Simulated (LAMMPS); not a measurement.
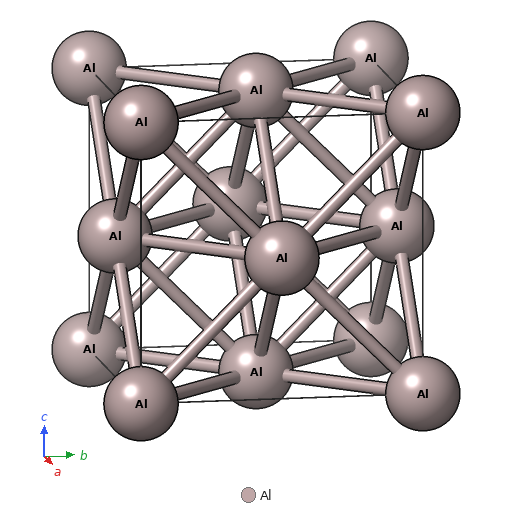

System: Al, space group Fm-3m (No. 225). The picture shows the conventional cell.

The given structure:
```
Al
1.0
     0.00000    2.02481    2.02481
     2.02481    0.00000    2.02481
     2.02481    2.02481    0.00000
Al
1
Direct
  0.00000 0.00000 0.00000
```

How it was computed, with LAMMPS 22 Jul 2025 update 4: interatomic potential or force field; energies at scaled volumes of the given cell, shape and fractions fixed unless a setting frees them, counted from the fit's minimum, third-order Birch-Murnaghan fit.

- method: MEAM
- potentials: AlSiMgCuFe.meam

What does the calculation give for the energy and pressure against volume? The volume takes the values 15.61, 15.94, 16.27, 16.60, 16.93, 17.27, 17.60 Å³/atom.

A third-order Birch–Murnaghan fit gives V0 = 16.61 Å³/atom, B0 = 78.1 GPa and B′ = 4.6. The energy is 16.51 meV/atom at volume 15.61 Å³/atom and 12.95 meV/atom at 17.60 Å³/atom; the lowest computed point is at volume 16.60 Å³/atom (0.01 meV/atom), and no other minimum shows. The pressure falls from 5.62 GPa at volume 15.61 Å³/atom to −3.98 GPa at 17.60 Å³/atom, and changes sign near 16.61 Å³/atom.

| volume (Å³/atom) | energy (meV/atom) | pressure (GPa) |
| --- | --- | --- |
| 15.61 | 16.51 | 5.62 |
| 15.94 | 7.08 | 3.53 |
| 16.27 | 1.73 | 1.67 |
| 16.60 | 0.01 | 0.02 |
| 16.93 | 1.52 | −1.45 |
| 17.27 | 5.93 | −2.78 |
| 17.60 | 12.95 | −3.98 |

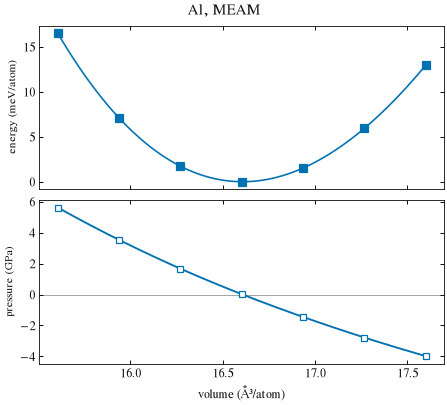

Cost: the LAMMPS run behind this needed 0.18 s of wall time on one thread of Intel Xeon Platinum 8259CL (Skylake/Cascade Lake). The command was `lmp -in in.lammps -log none -nocite`. The host was shared, so the time is rough.
